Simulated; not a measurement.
## Single-point calculation of Si16HCl

The run: single-point calculation of Si16HCl (slab, 18 atoms in the cell). Method and program: DFT PBE, scalar-relativistic, plane waves, PAW, PAW set soft_1, no spin polarisation.

The structure derives from an entry of the Crystallography Open Database. Figures and captions count atoms from 1; the log counts them from 0 in places.

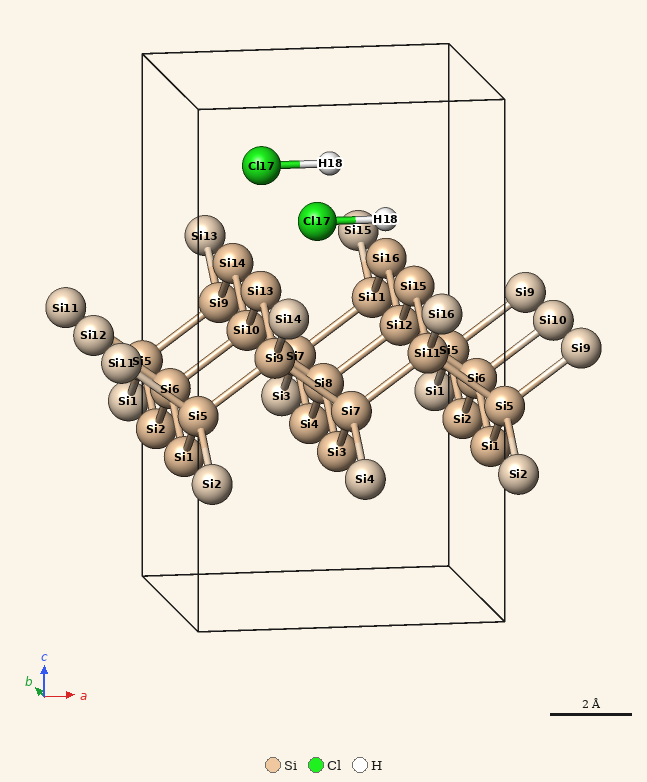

The input geometry (ball-and-stick view of the cell of the calculation, with the vacuum cut short, seen slightly off an axis; neighbours outside the cell are drawn fainter; atoms are numbered from 1 in the order of the input). An atom can appear more than once, as a periodic image. Near neighbours in the periodic cell (some may lie outside the picture): Si has 2 Si at 2.35 to 2.37 Å; Si has 4 Si at 2.35 to 2.39 Å; Cl has 1 H at 1.72 Å; H has 1 Cl at 1.72 Å.

### Input file
```yaml
crystal:
  lattice:
    - [7.7350711403, 0.0, 0.0]
    - [0.0, 7.7350711403, 0.0]
    - [0.0, 0.0, 22.1115149602]
  atoms:
    - { symbol: Si, position: [0.0, 0.25, 0.1809012185] }
    - { symbol: Si, position: [0.0, 0.75, 0.1809012185] }
    - { symbol: Si, position: [0.5, 0.25, 0.1809012185] }
    - { symbol: Si, position: [0.5, 0.75, 0.1809012185] }
    - { symbol: Si, position: [0.0, 0.0, 0.2427414098] }
    - { symbol: Si, position: [0.0, 0.5, 0.2427414098] }
    - { symbol: Si, position: [0.5, 0.0, 0.2427414098] }
    - { symbol: Si, position: [0.5, 0.5, 0.2427414098] }
    - { symbol: Si, position: [0.25, 0.0, 0.306198533] }
    - { symbol: Si, position: [0.25, 0.5, 0.306198533] }
    - { symbol: Si, position: [0.75, 0.0, 0.306198533] }
    - { symbol: Si, position: [0.75, 0.5, 0.306198533] }
    - { symbol: Si, position: [0.25, 0.25, 0.3668457351] }
    - { symbol: Si, position: [0.25, 0.75, 0.3668457351] }
    - { symbol: Si, position: [0.75, 0.25, 0.3668457351] }
    - { symbol: Si, position: [0.75, 0.75, 0.3668457351] }
    - { symbol: Cl, position: [0.3887534472, 1.0, 0.4609143688] }
    - { symbol: H, position: [0.6112465528, 1.0, 0.4609143688] }
basis:
  ecutwfc: 420
kpoints:
  mp_grid: { grid: [4, 4, 1] }
hamiltonian:
  xc: pbe
  pseudopotentials: { kind: paw, paw: { folder: soft_1 } }
scf:
  occupations: { method: gaussian, width: 0.05 }
output:
  forces: true
  eigenvalues: true
  write_density: true
  write_potential: true
  elf: true
  volumetric_format: npy
efield:
  axis: 3
  dipole_correction: true
  ramp_width: 0.04
```

Machine: 1 thread of Intel Xeon @ 2.50GHz (Skylake/Cascade Lake), 32 GiB of memory available, shared host.

Command:
```bash
dft run input.yaml --threads 1 --pin off --max-ram 3072MiB --backend cpu --events-out ev --progress --plain --runs-dir out
```

### Log
```
Engine: dft, x86_64-unknown-linux-gnu
Pseudopotentials: kind: paw
Pseudopotential: Si, paw, valence charge 4, recommended cutoff 420 eV (normal), [file]
Pseudopotential: Cl, paw, valence charge 7, recommended cutoff 420 eV (normal), [file]
Pseudopotential: H, paw, valence charge 1, recommended cutoff 420 eV (normal), [file]
Functional definition: PBE
  parameter kappa = 0.804
  parameter beta = 0.06672455060314922
  exchange = pbe_x(kappa = kappa, mu = beta*pi^2/3)
  correlation = pbe_c(beta = beta)
Crystal: 18 atoms, lattice volume = 1322.961 Å³
Basis set: ecut = 420 eV, 25797 PW (Γ), exchange–correlation on 108×108×300 points (8 copies of the dense FFT grid, shifted against one another)
Bands: 54, of which v1, the nominal top of the filled ones, is band 36 counted from 1 (35 counted from 0)
Symmetry: 2 space group operations
Space group: Pm (ITA 6), of the structure as read, at distance tolerance 1.1e-4 Å
k-points: 9 of 16 (time reversal used)
Non-local potential: Si, projectors of the file, l = 0: 2, l = 1: 2, l = 2: 1
Non-local potential: Cl, projectors of the file, l = 0: 2, l = 1: 2, l = 2: 1
Non-local potential: H, projectors of the file, l = 0: 2, l = 1: 1
PAW form: soft (Blöchl's): semilocal exchange-correlation on the pseudo side does not see the compensation charge
PAW one-centre angular grid: Si, 110 points (default); XC on 64 Gauss nodes
PAW one-centre angular grid: Cl, 110 points (default); XC on 64 Gauss nodes
PAW one-centre angular grid: H, 110 points (default); XC on 64 Gauss nodes
Initial density: superposition of atomic densities (neutral atoms: chi_scale 0, normalization atom)
Initial wavefunctions: pseudopotential atomic-orbital guess
Functional: x = pbe(κ = 0.804, μ = 0.2195149727645171), c = pbe(β = 0.06672455060314922)
SCF iter   1: F=—  HF=-11255.395161 eV  |F-HF|=—  |Δ(HF+E_count)|=         —  Δρ=2.07e-2  dr2=9.64e0  ethr=3.10e-3  p=-0.000 e·Å  D=-7.63e-8 V/Å  ΔV_dip=0.00 eV  dr2_dipole=6.94e-2  V_vac-E_F(+/−)=6.10/6.10 eV  ⟨swp⟩=10.3  Hψ=3171  notcnv=0  defer=22
efield: sawtooth ramp at fractional position 0.8009 (placed from the atoms, in the widest stretch of the axis that holds none; the zero of the levels goes with the place), width 0.0400; the density the first Hamiltonian is built on has a dipole p = -0.000 e·Å; the dipole correction subtracts the counter field D = -7.63e-8 V/Å, which shifts the + side's vacuum level by +0.00 eV against the − side's; the planar-averaged density in the ramp window peaks in size at 3.2e-7 e/Å³
preconditioner: auto → LDOS  [metal: Δε(μ)=0.031 eV  Ē_g=6.739 eV  σ=0.050 eV  W_gap=0.33  n_scr=102 (ndim 8)  ℏωp=8.5 eV  f_vac=0.581  D(μ)=15.53/eV (n_scr^D=74)  β→1.0]
SCF iter   2: F=—  HF=-11253.264383 eV  |F-HF|=—  |Δ(HF+E_count)|=    2.13e0  Δρ=5.19e-3  dr2=1.31e0  ethr=3.10e-3  p=0.041 e·Å  D=5.62e-3 V/Å  ΔV_dip=-0.12 eV  dr2_dipole=3.51e-2  V_vac-E_F(+/−)=5.48/5.60 eV  ⟨swp⟩=3.2  Hψ=1132  notcnv=0  defer=89
SCF iter   3: F=—  HF=-11253.170375 eV  |F-HF|=—  |Δ(HF+E_count)|=   9.40e-2  Δρ=2.02e-3  dr2=1.39e-1  ethr=1.82e-3  p=0.025 e·Å  D=3.38e-3 V/Å  ΔV_dip=-0.07 eV  dr2_dipole=2.85e-3  V_vac-E_F(+/−)=5.33/5.41 eV  ⟨swp⟩=3.2  Hψ=726  notcnv=0  defer=89
SCF iter   4: F=—  HF=-11253.151949 eV  |F-HF|=—  |Δ(HF+E_count)|=   1.84e-2  Δρ=9.23e-4  dr2=2.40e-2  ethr=1.93e-4  p=0.020 e·Å  D=2.80e-3 V/Å  ΔV_dip=-0.06 eV  dr2_dipole=7.18e-5  V_vac-E_F(+/−)=5.24/5.30 eV  ⟨swp⟩=3.3  Hψ=1118  notcnv=0  defer=87
SCF iter   5: F=—  HF=-11253.148071 eV  |F-HF|=—  |Δ(HF+E_count)|=   3.88e-3  Δρ=2.19e-4  dr2=1.13e-3  ethr=3.34e-5  p=0.018 e·Å  D=2.49e-3 V/Å  ΔV_dip=-0.06 eV  dr2_dipole=2.89e-6  V_vac-E_F(+/−)=5.23/5.28 eV  ⟨swp⟩=2.0  Hψ=714  notcnv=0  defer=87
SCF iter   6: F=—  HF=-11253.148172 eV  |F-HF|=—  |Δ(HF+E_count)|=   1.01e-4  Δρ=7.96e-5  dr2=1.75e-4  ethr=1.57e-6  p=0.016 e·Å  D=2.20e-3 V/Å  ΔV_dip=-0.05 eV  dr2_dipole=3.33e-7  V_vac-E_F(+/−)=5.23/5.27 eV  ⟨swp⟩=2.0  Hψ=725  notcnv=0  defer=87
SCF iter   7: F=—  HF=-11253.148183 eV  |F-HF|=—  |Δ(HF+E_count)|=   1.09e-5  Δρ=2.35e-5  dr2=9.71e-6  ethr=2.43e-7  p=0.016 e·Å  D=2.13e-3 V/Å  ΔV_dip=-0.05 eV  dr2_dipole=8.33e-8  V_vac-E_F(+/−)=5.22/5.27 eV  ⟨swp⟩=2.3  Hψ=687  notcnv=0  defer=87
SCF iter   8: F=—  HF=-11253.148287 eV  |F-HF|=—  |Δ(HF+E_count)|=   1.04e-4  Δρ=6.18e-6  dr2=7.16e-7  ethr=1.35e-8  p=0.015 e·Å  D=2.07e-3 V/Å  ΔV_dip=-0.05 eV  dr2_dipole=3.60e-9  V_vac-E_F(+/−)=5.22/5.27 eV  ⟨swp⟩=2.1  Hψ=748  notcnv=0  defer=87
SCF iter   9: F=—  HF=-11253.148288 eV  |F-HF|=—  |Δ(HF+E_count)|=   6.10e-7  Δρ=2.11e-6  dr2=1.07e-7  ethr=1.39e-10  p=0.015 e·Å  D=2.05e-3 V/Å  ΔV_dip=-0.05 eV  dr2_dipole=6.09e-10  V_vac-E_F(+/−)=5.22/5.27 eV  ⟨swp⟩=27.7  Hψ=5613  notcnv=0
SCF iter  10: F=-11253.148288 eV  HF=-11253.148288 eV  |F-HF|=2.58e-8  |Δ(HF+E_count)|=   1.64e-7  Δρ=6.78e-7  dr2=1.08e-8  ethr=1.39e-10  p=0.015 e·Å  D=2.05e-3 V/Å  ΔV_dip=-0.05 eV  dr2_dipole=2.43e-11  V_vac-E_F(+/−)=5.22/5.27 eV  ⟨swp⟩=11.1  Hψ=3337  notcnv=0
SCF 1 converged in 10 iterations: F = -11253.148288 eV  dr2 = 1.08e-8
  greatest PAW one-centre occupation: 0.912 electrons in one spin orbital (limit 2), on the Cl atom at site 16 (counted from 0), in its partial waves of l = 0
```

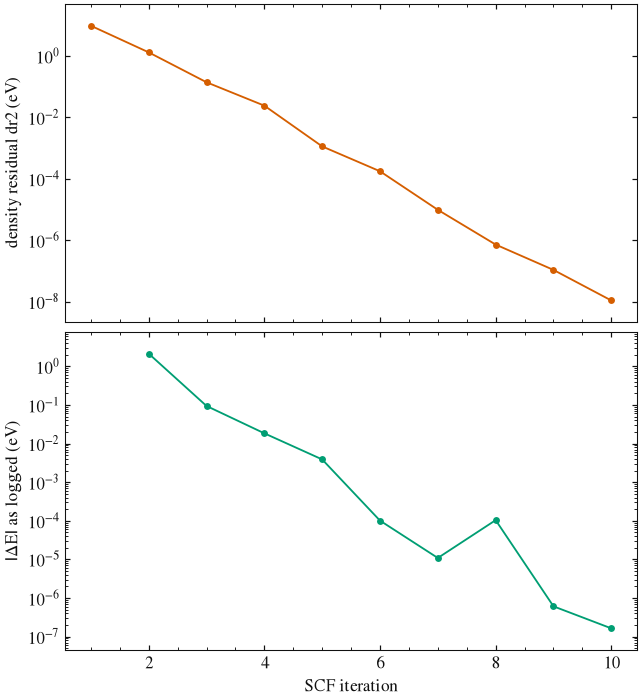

Convergence of the self-consistent field: density residual dr2 and size of the energy change against the SCF iteration. The residual falls at every step.

```
WARN: The output density's exchange-correlation potential varies sharply where the density is thin. Do not read a vacuum level from v_tot or v_xc, or from such a field of the output density. On a cell that repeats whose density bears no net charge and no dipole along the vacuum's axis use v_es (v_loc + v_h of the components); under efield.dipole_correction with no amplitude use v_es + v_field, which holds any external_charges[].barrier, or the levels of the report's work_function block, which leave it out; under a non-zero efield.amplitude the vacuum is tilted and has no level; on a cell that repeats and bears such a dipole with no correction it is tilted too, and efield.dipole_correction with no amplitude gives each side of its ramp a level where efield: is served; in a cell that repeats whose density bears a net charge (total_charge, or a fill off its count) it is curved and has none; of a slab under crystal.periodic whose density bears no net charge use v_es, which has a level on each side, short of where the two are joined; of another it falls or rises all the way out and has none; of a slab beside external_charges read slab_vacuum_level instead, which it has where they leave it neutral. The grid or the basis barely resolves most such structure, and the values can differ between equally converged runs; as a rule a tighter scf.convergence.dr2_threshold does not remove it. Where the density itself ripples (under the LDA too) a higher basis.ecutwfc lessens it. The files hold the spikes' plane waves up to the density's cutoff. Files: v_tot_of_output_density and the like, and their columns of v_z.tsv (output.write_potential); v_xc_of_output_density and the like, and their columns of v_comp_z.tsv (output.write_potential_components). Measured: with its Gaussian average of σ = 0.25 Å subtracted twice, the exchange-correlation potential is over 0.1 eV at 69 of the grid points where the equally averaged density (valence and model cores) is under 1e-3 e/Å³, and 0.274 eV at the most among them, at an averaged density of 8.3e-4 e/Å³. The input density's (outcome.potential() and, of a run that writes arrays, v_tot and v_xc) is over 0.1 eV, so measured, at 68 points of its own thin density, 0.275 eV at the most. See output.write_potential in the manual, Limitations
SCF converged after 10 iterations
Free energy (F): -11253.148288 eV
Harris-Foulkes:  -11253.148288 eV  (|F-HF|=2.58e-8)
Internal energy: -11253.134778 eV  (E = F + TS)
E sigma→0 (E₀):  -11253.141533 eV
Entropy (-TS):   -0.013510 eV (-0.751 meV/atom)
Fermi energy:    -2.271633 eV
Dipole field:    D = 0.002050 V/Å  (p = 0.014990 e·Å, saw-weighted, corrected)
Work function:   Φ+ = 5.2220 eV   Φ− = 5.2673 eV
Levels:          The Fermi level and band energies are counted from a zero that moves with the ramp; work functions are not
--- Per-component energies (eV) ---
  E_band       = -492.203174
  E_kinetic    = 770.364511
  E_local      = -14677.731015  (includes V_loc(G=0)·N_el)
  E_nonlocal   = 395.432846
  E_hartree    = 6950.190332
  E_xc         = -996.347587
  E_vxc        = -859.252938  (∫ρ·V_xc dr)
  E_paw        = -8836.919571  (= ΣΔE_a)
  E_vpaw       = -21.477865  (= ΣTr[D̂ρ^β])
  E_aug_tail   = 0.000165  (compensation charges beyond the density's cutoff)
  E_efield     = 0.000015  (sawtooth field / dipole correction)
  E_vefield    = 0.084858  (∫n·V_field dr)
  E_ewald      = 5141.875527
  E_smearing   = -0.013510  (= −TS)
  E_closure    = 0.000000  (closes the sum)
  Σ components = -11253.148288   (vs F -11253.148288, Δ=0.00e0)
--- Forces (eV/Å), atoms counted from 1 ---
  atom   1  Si     0.03362562     0.02549723     0.15782844
  atom   2  Si     0.03362562    -0.02549723     0.15782844
  atom   3  Si    -0.05334448     0.02222576     0.20664162
  atom   4  Si    -0.05334448    -0.02222576     0.20664162
  atom   5  Si     0.11006425     0.00000000    -0.15897235
  atom   6  Si    -0.06671813     0.00000000    -0.19223471
  atom   7  Si    -0.01036816     0.00000000    -0.26478881
  atom   8  Si     0.08144061     0.00000000    -0.20688296
  atom   9  Si    -0.01501208     0.00000000    -0.00729434
  atom  10  Si     0.27898390     0.00000000    -0.00899542
  atom  11  Si     0.03175671     0.00000000    -0.01355746
  atom  12  Si    -0.07010940     0.00000000     0.05238605
  atom  13  Si    -0.36943225    -0.06815958    -0.13912908
  atom  14  Si    -0.36943225     0.06815958    -0.13912908
  atom  15  Si     0.08666758    -0.13352514     0.12480504
  atom  16  Si     0.08666758     0.13352514     0.12480504
  atom  17  Cl     3.24906583     0.00000000     0.38602524
  atom  18  H     -2.98411421     0.00000000    -0.28596498
  max |Σ_I F_I| component: 2.23e-5 eV/Å
--- Band table (eV; the first three rows and the last of 9) ---
  k-point 0: bands = ["-17.7498", "-13.0946", "-11.6915", "-11.5340", "-11.4172", "-10.9602", "-9.8836", "-9.7507", "-9.6701", "-9.1367", "-8.9787", "-8.8484", "-8.1719", "-8.0092", "-7.7458", "-7.3647", "-7.1895", "-5.7630", "-5.7084", "-5.1751", "-5.0705", "-4.4116", "-4.2409", "-4.0411", "-4.0377", "-3.9253", "-3.6563", "-3.5557", "-3.5402", "-3.4613", "-3.2742", "-3.2466", "-3.1304", "-2.8568", "-2.2694", "-2.2131", "-2.0709", "-2.0684", "-1.4933", "-1.4590", "-1.0870", "-0.8637", "-0.5324", "-0.3678", "-0.1652", "0.2441", "0.3744", "0.4175", "0.4576", "0.5393", "0.5879", "0.7338", "0.9736", "1.5917"]
  k-point 1: bands = ["-17.7497", "-12.9668", "-12.0553", "-11.3973", "-11.2810", "-10.8193", "-10.3489", "-10.2412", "-9.7391", "-9.3382", "-8.2843", "-8.1702", "-7.9969", "-7.8642", "-7.3503", "-7.3086", "-7.2013", "-5.8953", "-5.6660", "-5.3365", "-5.2662", "-4.9359", "-4.7293", "-4.4276", "-4.2986", "-4.1976", "-3.9455", "-3.4011", "-3.3067", "-3.2310", "-3.2099", "-3.1039", "-3.0588", "-3.0179", "-2.5562", "-2.4745", "-2.3095", "-1.9295", "-1.6639", "-1.6168", "-1.0390", "-0.7959", "-0.2671", "-0.0053", "0.0958", "0.2499", "0.4757", "0.8565", "0.9261", "1.0063", "1.5044", "1.5487", "1.5820", "1.6098"]
  k-point 2: bands = ["-17.7497", "-12.6075", "-12.5860", "-10.9936", "-10.9918", "-10.8834", "-10.8729", "-10.4025", "-10.4004", "-8.4452", "-8.4226", "-8.0059", "-7.5548", "-7.4803", "-7.4765", "-7.3481", "-6.1033", "-6.0323", "-5.8234", "-5.5228", "-5.2858", "-5.2653", "-5.1979", "-5.1719", "-5.1203", "-4.8303", "-3.7156", "-3.6898", "-3.0797", "-2.9489", "-2.9434", "-2.8922", "-2.8648", "-2.6704", "-2.4189", "-2.3476", "-2.2893", "-2.2502", "-2.2351", "-2.1506", "-1.0868", "-0.5181", "-0.4705", "0.0156", "0.0485", "0.5228", "0.5386", "1.1858", "1.5194", "1.7113", "1.7464", "1.7717", "1.8936", "2.0373"]
  k-point 8: bands = ["-17.7496", "-12.1431", "-12.1166", "-12.1069", "-12.0976", "-10.3478", "-10.3380", "-10.2991", "-10.2944", "-8.2074", "-8.1501", "-8.0834", "-8.0649", "-7.7301", "-6.5265", "-6.4024", "-6.3853", "-6.3706", "-5.9347", "-5.5727", "-5.2071", "-5.1827", "-5.1764", "-5.1265", "-5.1173", "-5.1096", "-5.0425", "-4.6656", "-2.8462", "-2.8347", "-2.7795", "-2.7562", "-2.7189", "-2.5991", "-2.4468", "-2.4285", "-1.7285", "-1.7148", "-1.6807", "-1.6553", "-1.4107", "-1.3392", "-1.3284", "-1.3150", "-0.8227", "1.6688", "1.6976", "1.8421", "1.9002", "2.1780", "2.2076", "2.2217", "2.2853", "2.2934"]
```

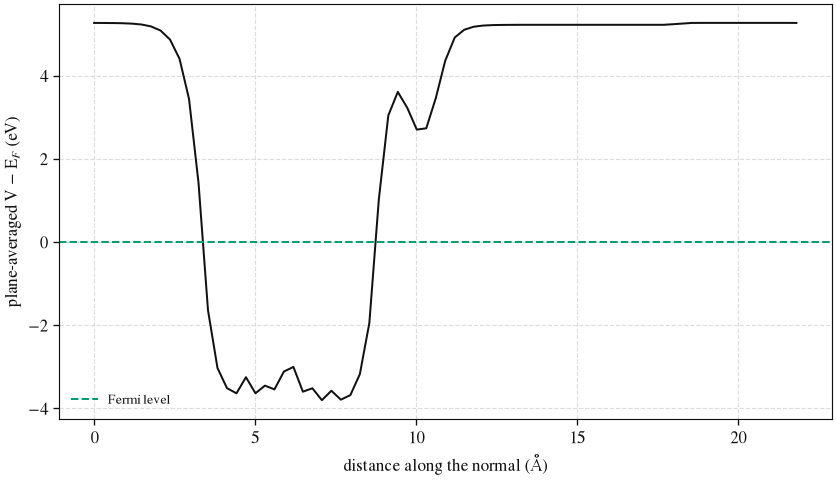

Plane average of the electrostatic potential energy of an electron across the cell, from the Fermi level. The vacuum level lies 5.22 eV above the Fermi level on the upper side and 5.27 eV on the lower.

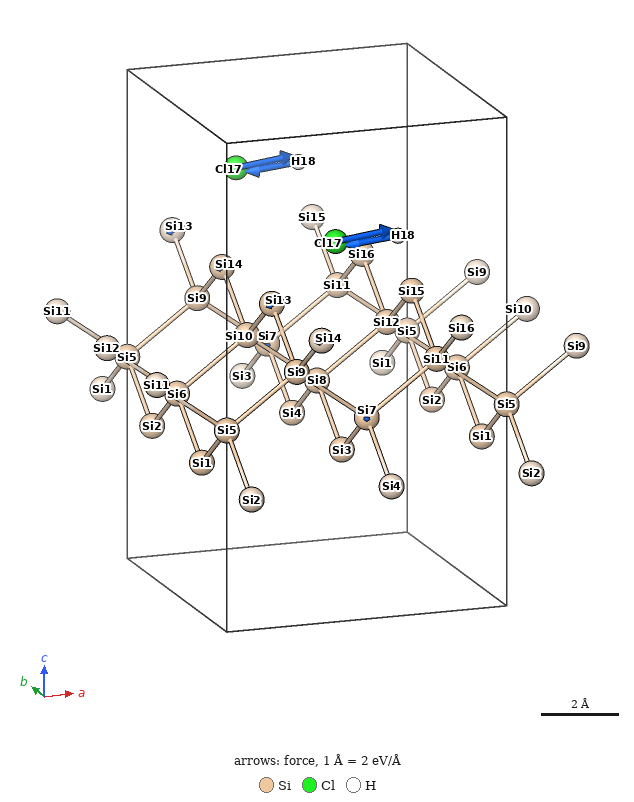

Forces on the atoms as blue arrows (ball-and-stick view of the cell of the calculation, with the vacuum cut short, seen slightly off an axis; neighbours outside the cell are drawn fainter; atoms are numbered from 1 in the order of the input); the smallest are left out. The largest act on Cl17 (3.27 eV/Å); H18 (3.00 eV/Å). The geometry is not a stationary point of this energy.

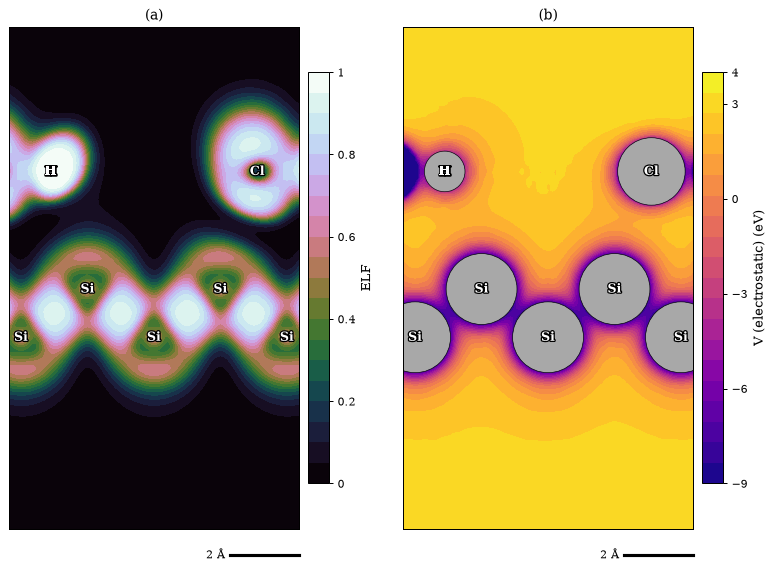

(a) ELF; (b) electrostatic potential energy of an electron on the (010) plane of the calculation cell, a cut from vacuum to vacuum. Grey discs, where drawn, cover atomic cores. Atoms in the plane: Si, Cl and H. The fields are those of the smooth PAW valence density.

### Results in brief

```json
{"quantity": "outcome", "value": "converged"}
{"quantity": "electrons treated", "value": "72"}
{"quantity": "free energy", "value": "−11253.1483 eV"}
{"quantity": "work function, top face", "value": "5.22 eV"}
{"quantity": "work function, bottom face", "value": "5.27 eV"}
{"quantity": "Fermi energy", "value": "−2.272 eV"}
{"quantity": "gap on the k-point mesh", "value": "none (metallic)"}
{"quantity": "work function (upper face)", "value": "5.22 eV"}
{"quantity": "largest force (length of the vector)", "value": "3.272 eV/Å"}
{"quantity": "wall time", "value": "78 s"}
{"quantity": "peak memory", "value": "1.3 GiB"}
```

### Notes

Warnings of the run: the exchange-correlation potential is rough where the density is thin.
